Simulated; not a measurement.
# Lattice vibrations of LiF along high-symmetry lines

Griceite (LiF), cubic, space group Fm3̄m (No. 225), a = 4.061 Å. Frequencies computed with PBE by density-functional perturbation theory on 4 × 4 × 4 wavevectors (a plane-wave cutoff of 1143 eV and 8 × 8 × 8 k-points). The density of states beside it is slightly smoothed.

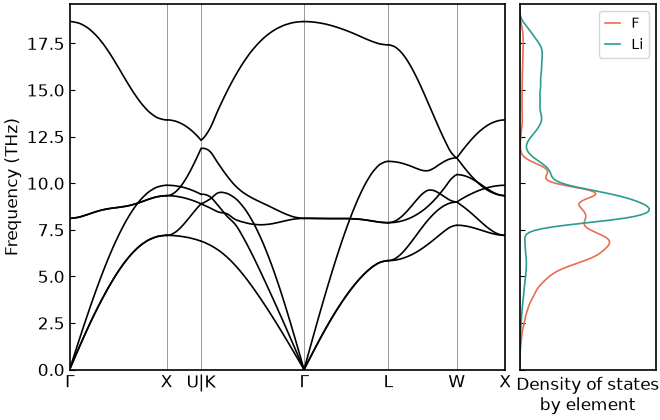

Six branches are drawn, three for each of the two atoms of the primitive cell. On the lines shown the spectrum ends at 18.67 THz, at Γ. In the lowest 30 % of the frequency range F has 82 % of the density of states, in the highest quarter Li has 87 %. Along Γ–X, for example, the two lowest branches coincide: they are the transverse acoustic pair, which reaches 7.20 THz at X. The zero-point energy comes to 57 meV per atom. The LO–TO splitting is included. It puts the highest mode at Γ, approached from X, at 18.67 THz; without it all modes there would lie at 8.12 THz or below.

The run (DFPT phonons, PBE, LiF, 2 atoms, k-mesh 8×8×8, cutoff 1142.9 eV, q-mesh 4×4×4) took 2.8 min on 2 threads of Arm Neoverse N1, shared host.
